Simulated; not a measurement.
# Sharvin conductance of Sb (Pm-3m), part 2 of 2

Wanted: the ballistic conductance of Sb (Pm-3m) along low-index directions, as a figure of merit for narrow wires.

unnamed code; plane-wave DFT, LDA, fully relativistic PAW files, spin-orbit coupling; ballistic transport by layer matching (Landauer), zero bias.

So far, lead conductance per cell (G₀): step 3 (current along the normal of (100)) 1.15.

This is not the structure that Sb takes at ambient pressure and room temperature (space group No. 166); it is a model or a phase of other conditions.

### Step 4. Current along the normal of (110)

System of this step: Sb. It takes space group Pm-3m (No. 221, cubic). Conventional cell: a = 3.160 Å, b = 3.160 Å, c = 3.160 Å, α = 90.00°, β = 90.00°, γ = 90.00°. Sb has 6 Sb at 3.16 Å nearest. built on the (1 1 0) plane.

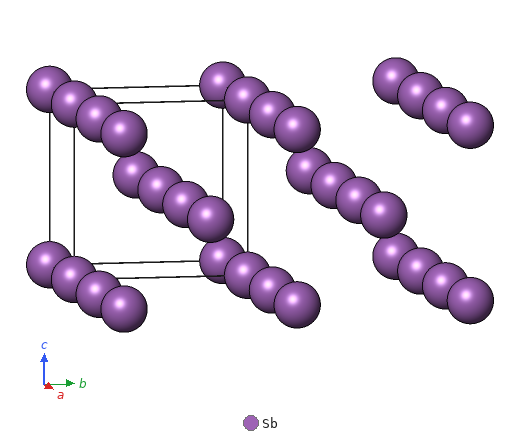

The cell of this step (antimony purple). 3×2×1 cells are drawn. Some periodic images of atoms are drawn too.

File input.yaml:

```yaml
crystal:
  lattice:
    - [3.16, 0.0, 0.0]
    - [0.0, 4.4689148571, 0.0]
    - [0.0, 0.0, 4.4689148571]
  atoms:
    - { symbol: Sb, position: [0.0, 0.0, 0.0] }
    - { symbol: Sb, position: [0.0, 0.5, 0.5] }
hamiltonian:
  xc: lda
  pseudopotentials: { kind: paw_fr }
scf:
  occupations: { method: fermi_dirac, width: 0.05 }
magnetization:
  noncollinear: true
  spin_orbit: true
kpoints:
  mp_grid: { grid: [13, 9, 9] }
output:
  transmission:
    leads: [[0, 0]]
    kmesh: [24, 16]
    e_range: [-0.27, 0.27]
    de: 0.036
```

Run with:

```sh
$ dft run input.yaml --threads 4 --pin off --max-ram 8192MiB --backend cpu --events-out ev --progress --plain --runs-dir out
```

Numbers of over 12 decimals in the logs are rounded to 6 here.

Output:

```text
[...]
Crystal: 2 atoms, lattice volume = 63.109 Å³
Basis set: ecut = 420 eV, 1243 PW (Γ)
Bands: 38, of which v1, the nominal top of the filled ones, is band 30 counted from 1 (29 counted from 0)
Symmetry: 32 space group operations + 32 with time reversal
[...]
k-points: 105 of 1053
Projection manifold: j_resolved (fully-relativistic pseudo-atomic orbitals)
[...]
SCF iter   1: F=—  HF=-12676.108622 eV  |F-HF|=—  |Δ(HF+E_count)|=         —  Δρ=1.07e-2  dr2=6.08e-2  dr2_m=0.00e0 (ungated)  ethr=3.10e-3  |M|=0.00e0 ∫|m|=0.00e0 μB  |m|>n=0.0e0 m-floor=0.0e0 τ_xc=0.0e0  β_m=0.30  ⟨swp⟩=9.9  Hψ=11066  notcnv=0  defer=22
[...]
spin=Noncollinear: Kerker preconditioning applied to the charge; magnetization (m_x, m_y, m_z) channels mix plain (no charge-response kernel on spin).
SCF iter   2: F=—  HF=-12676.100426 eV  |F-HF|=—  |Δ(HF+E_count)|=   8.20e-3  Δρ=8.31e-3  dr2=3.76e-2  dr2_m=0.00e0 (ungated)  ethr=2.03e-4  |M|=0.00e0 ∫|m|=0.00e0 μB  |m|>n=0.0e0 m-floor=0.0e0 τ_xc=0.0e0  β_m=0.65  ⟨swp⟩=1.7  Hψ=2541  notcnv=0  defer=108
[...]
SCF iter   8: F=-12676.093708 eV  HF=-12676.093708 eV  |F-HF|=2.30e-9  |Δ(HF+E_count)|=   7.08e-8  Δρ=1.77e-6  dr2=2.99e-9  dr2_m=0.00e0 (ungated)  ethr=3.33e-10  |M|=0.00e0 ∫|m|=0.00e0 μB  |m|>n=0.0e0 m-floor=0.0e0 τ_xc=0.0e0  ⟨swp⟩=7.8  Hψ=6676  notcnv=0
SCF 1 converged in 8 iterations: F = -12676.093708 eV  dr2 = 2.99e-9
[...]
transmission: 72 of 702 steps passed
transmission: 144 of 702 steps passed
[...]
transmission: 702 of 702 steps passed
SCF converged after 8 iterations
Magnetization: |M| = 0.0000 μB,  M = (+0.0000, +0.0000, +0.0000) μB
Absolute magnetization: 0.0000 μB (∫|m|)
  site 0: m = (+0.0000, +0.0000, +0.0000) μB, |m| = 0.0000 μB  (R = 1.30 Å)
  site 1: m = (+0.0000, +0.0000, +0.0000) μB, |m| = 0.0000 μB  (R = 1.30 Å)
Free energy (F): -12676.093708 eV
[...]
Internal energy: -12676.084923 eV  (E = F + TS)
E sigma→0 (E₀):  -12676.089315 eV
Entropy (-TS):   -0.008785 eV (-4.393 meV/atom)
Fermi energy:    8.816083 eV
[...]
--- Band table (eV; the first three rows and the last of 105) ---
  k-point 0: bands = [... 26 lower, 5.7427, 5.7427, 11.2426, 11.2426, 11.2454, 11.2454, 12.1875, 12.1875, ... 4 higher]
  k-point 1: bands = [... 26 lower, 5.8853, 5.8853, 10.9056, 10.9056, 11.5989, 11.5989, 11.6332, 11.6332, ... 4 higher]
  k-point 2: bands = [... 26 lower, 6.2817, 6.2817, 9.9980, 9.9980, 10.5542, 10.5542, 12.2545, 12.2545, ... 4 higher]
  k-point 104: bands = [... 26 lower, 5.4041, 5.4041, 5.8298, 5.8298, 5.8636, 5.8636, 11.3708, 11.3708, ... 4 higher]
--- Transmission ---
  basis      : 125 plane waves across, 6 finite elements along
  points     : 117, standing for a mesh of 24 x 16
[...]
crystal 0  : Sb2, at the sites [0, 0], period 4.4689 Å: whole cells are its period
[...]
filled         : 30.9 meV over the level at which it is neutral
    channels       : 3.729167e0 of both spins
[...]
slowest decay  : 0.0198 /Å at (0.3333, 0.5000)
```

It took 9.6 min on 4 threads of Arm Neoverse V2, shared host; peak memory 0.96 GiB; 36 min of CPU time.

Numbers from this step:

| Property | Result |
| --- | --- |
| free energy | -12676.0937 eV |
| energy at zero smearing | -12676.0893 eV |
| Fermi energy | 8.816 eV |
| cell area | 14.12 Å² |
| ballistic conductance of the lead | 1.03e15 S/m² |
| estimated errors of the lead's conductance | 0, 6, 0.2 % (band edges, k-mesh, distance from neutral) |
| lead conductance per cell | 1.877 G₀ |

Both spins together. Open channels, zone mean, lead against energy, zero at the Fermi level:

```csv
energy (eV),"open channels, zone mean, lead"
-0.270,3.70
-0.234,3.64
-0.198,3.64
-0.162,3.72
-0.126,3.70
-0.090,3.76
-0.054,3.76
-0.018,3.72
0.018,3.73
0.054,3.78
0.090,3.85
0.126,3.90
0.162,4
0.198,3.96
0.234,3.88
0.270,3.89
```

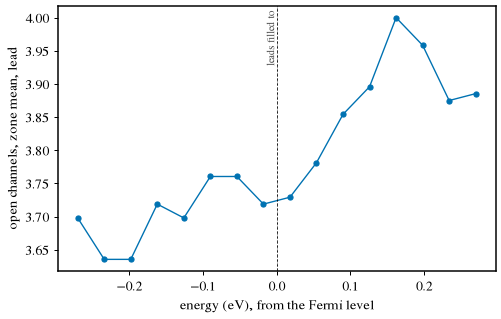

Open channels, zone mean, lead, plotted against energy.

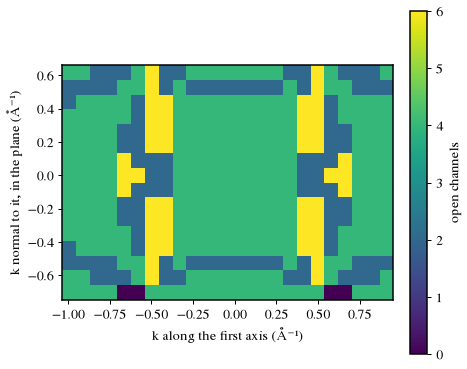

Open channels over k1 and k2. At -0.0180 eV from the Fermi level (the log's summary may quote the solved energy on the other side of it), spin spinor.

Spin spinor, k parallel (0, 0); listed up to 1.5 Å⁻¹. Im kz of the slowest decaying states against energy, zero at the Fermi level:

```csv
energy (eV),decay 1 (Å⁻¹),decay 2 (Å⁻¹)
-0.270,0.406,0.945
-0.234,0.403,0.941
-0.198,0.401,0.936
-0.162,0.398,0.931
-0.126,0.396,0.926
-0.090,0.393,0.921
-0.054,0.391,0.916
-0.018,0.388,0.911
0.018,0.385,0.906
0.054,0.383,0.901
0.090,0.380,0.896
0.126,0.377,0.891
0.162,0.375,0.886
0.198,0.372,0.881
0.234,0.369,0.876
0.270,0.366,0.871
```

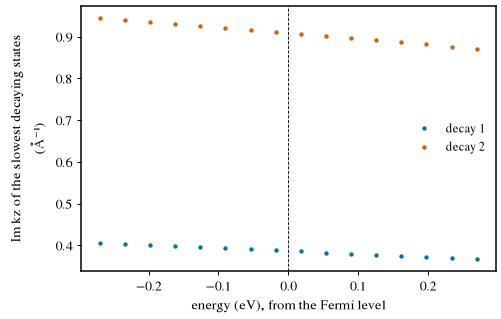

Im kz of the slowest decaying states, plotted against energy.

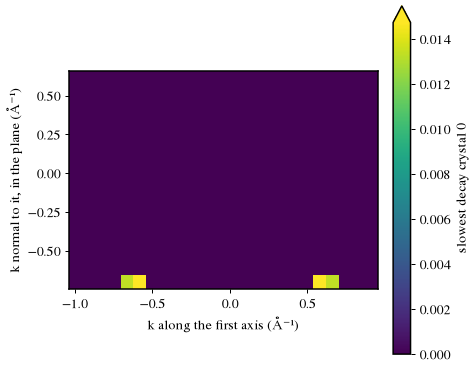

Slowest decay crystal 0 over k1 and k2. At -0.0180 eV from the Fermi level (the log's summary may quote the solved energy on the other side of it), spin spinor.

The ballistic conductance of the lead is 1.0e15 S/m², 16 % over the 8.9e14 S/m² of the last finished run, no more than the error estimates, leads' steps apart, of 9.9 and 6 % together.

### Step 5. Current along the normal of (100), with changed settings

This step: plane-wave DFT, LDA, fully relativistic PAW files, spin-orbit coupling; ballistic transport by layer matching (Landauer), zero bias; changed: output.transmission.kmesh = [12, 12].

System of this step: Sb. Symmetry: Pm-3m, No. 221, cubic system. Conventional cell: a = 3.160 Å, b = 3.160 Å, c = 3.160 Å, α = 90.00°, β = 90.00°, γ = 90.00°. Sb has 6 Sb at 3.16 Å nearest. built on the (1 0 0) plane.

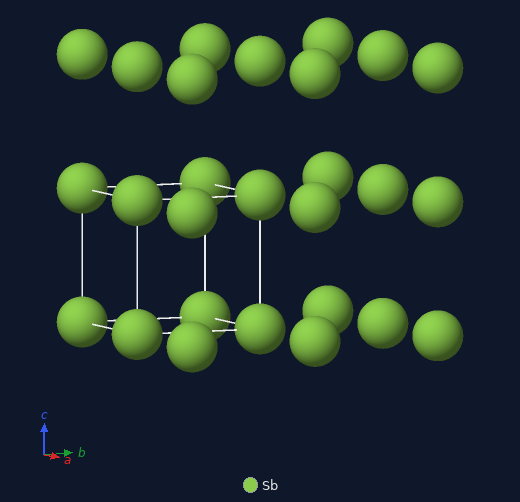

The cell of this step (antimony green). 2×2×2 cells are drawn. Some periodic images of atoms are drawn too.

input.yaml, the sections that differ from step 4:

```yaml
crystal:
  lattice:
    - [3.16, 0.0, 0.0]
    - [0.0, 3.16, 0.0]
    - [0.0, 0.0, 3.16]
  atoms:
    - { symbol: Sb, position: [0.0, 0.0, 0.0] }
kpoints:
  mp_grid: { grid: [13, 13, 13] }
output:
  transmission:
    leads: [[0, 0]]
    kmesh: [12, 12]
    e_range: [-0.27, 0.27]
    de: 0.036
# hamiltonian, scf, magnetization: as in step 4
```

Output:

```text
[...]
Crystal: 1 atoms, lattice volume = 31.554 Å³
Basis set: ecut = 420 eV, 619 PW (Γ)
Bands: 24, of which v1, the nominal top of the filled ones, is band 15 counted from 1 (14 counted from 0)
Symmetry: 48 space group operations + 48 with time reversal
[...]
k-points: 84 of 2197
Projection manifold: j_resolved (fully-relativistic pseudo-atomic orbitals)
[...]
SCF iter   1: F=—  HF=-6338.060483 eV  |F-HF|=—  |Δ(HF+E_count)|=         —  Δρ=1.04e-2  dr2=2.89e-2  dr2_m=0.00e0 (ungated)  ethr=3.10e-3  |M|=0.00e0 ∫|m|=0.00e0 μB  |m|>n=0.0e0 m-floor=0.0e0 τ_xc=0.0e0  β_m=0.30  ⟨swp⟩=9.7  Hψ=6776  notcnv=0  defer=30
[...]
SCF iter   7: F=-6338.053044 eV  HF=-6338.053044 eV  |F-HF|=1.79e-8  |Δ(HF+E_count)|=   2.74e-7  Δρ=7.04e-6  dr2=1.64e-8  dr2_m=0.00e0 (ungated)  ethr=6.67e-10  |M|=0.00e0 ∫|m|=0.00e0 μB  |m|>n=0.0e0 m-floor=0.0e0 τ_xc=0.0e0  ⟨swp⟩=6.7  Hψ=4908  notcnv=0
SCF 1 converged in 7 iterations: F = -6338.053044 eV  dr2 = 1.64e-8
[...]
transmission: 12 of 112 steps passed
transmission: 24 of 112 steps passed
[...]
transmission: 112 of 112 steps passed
SCF converged after 7 iterations
Magnetization: |M| = 0.0000 μB,  M = (+0.0000, +0.0000, +0.0000) μB
Absolute magnetization: 0.0000 μB (∫|m|)
  site 0: m = (+0.0000, +0.0000, +0.0000) μB, |m| = 0.0000 μB  (R = 1.30 Å)
Free energy (F): -6338.053044 eV
[...]
Internal energy: -6338.049704 eV  (E = F + TS)
E sigma→0 (E₀):  -6338.051374 eV
Entropy (-TS):   -0.003340 eV (-3.340 meV/atom)
Fermi energy:    8.853521 eV
[...]
--- Band table (eV; the first three rows and the last of 84) ---
  k-point 0: bands = [... 11 lower, -3.1919, 11.2414, 11.2414, 12.1866, 12.1866, 12.1866, 12.1866, 15.9773, ... 5 higher]
  k-point 1: bands = [... 11 lower, -3.1116, 10.7220, 10.7220, 11.8049, 11.8049, 12.2662, 12.2662, 16.0473, ... 5 higher]
  k-point 2: bands = [... 11 lower, -2.8736, 9.1040, 9.1040, 11.8890, 11.8890, 12.4978, 12.4978, 16.2563, ... 5 higher]
  k-point 83: bands = [... 11 lower, 3.5551, 6.8447, 6.8447, 7.5702, 7.5702, 7.6494, 7.6494, 13.7520, ... 5 higher]
--- Transmission ---
  basis      : 89 plane waves across, 4 finite elements along
  points     : 28, standing for a mesh of 12 x 12
[...]
crystal 0  : Sb1, at the sites [0, 0], period 3.1600 Å: whole cells are its period
[...]
filled         : 14.3 meV over the level at which it is neutral
    channels       : 2.444444e0 of both spins
[...]
slowest decay  : 0.0324 /Å at (0.3333, 0.2500)
```

The job ended after 37 s (4 threads; peak memory 0.5 GiB; 2.3 min of CPU time).

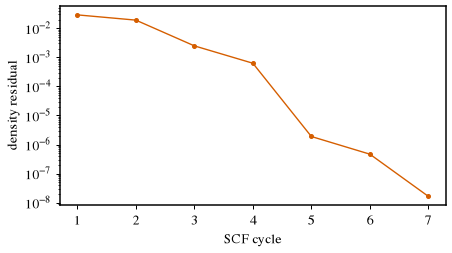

Residual by cycle in this run.

The run finished with changed settings (output.transmission.kmesh = [12, 12]); it serves as a test.

The two runs compared:

```csv
quantity,this run,sound run,difference
ballistic conductance of the lead (S/m²),9.811e14,8.910e14,9.0e13
lead conductance per cell (G₀),1.2644,1.1483,0.116
```

The two runs differ clearly in the ballistic conductance of the lead: 9.8e14 S/m² against 8.9e14 S/m².

### Step 6. What came out

```json
{
 "Sharvin conductance along the normal of (100)": "8.9e14 S/m²",
 "Sharvin conductance along the normal of (110)": "1.0e15 S/m²"
}
```

**Reading.** Sb (Pm-3m) conducts ballistically at 0.89 to 1.0×10¹⁵ S/m², near copper's free-electron value, G0 k_F²/4π = 1.14×10¹⁵ S/m² for k_F = 1.36 Å⁻¹. This is a form of Sb that a database lists, not the one stable at room conditions. The mean over these directions is 0.96×10¹⁵ S/m²; for a spherical Fermi surface 3/(4 G/A) would give ρλ = 7.8×10⁻¹⁶ Ω m², and narrow wires want a small ρλ. The best direction conducts 16 % more than the worst; with an error estimate of up to 9.9 % on each value, that isn't resolved. This Fermi surface has several sheets, so the spherical formula is a guide alone. A ballistic conductance counts channels; it says nothing of how often electrons scatter. The program's error estimates for the conductances, leads' steps apart, run from 6 to 9.9 %. 1 further run is left out: refused by the program, or repeats without effect or without named leads.

[Logs are printed without paths, hosts, clocks, repeated set-up lines and the standing remarks that a program may print on its own settings, such as how far it seeks lower states.]

[Hosts, paths, dates, database ids (printed as entryN), source tags and the programs' standing remarks are cut or masked in the printed files.]
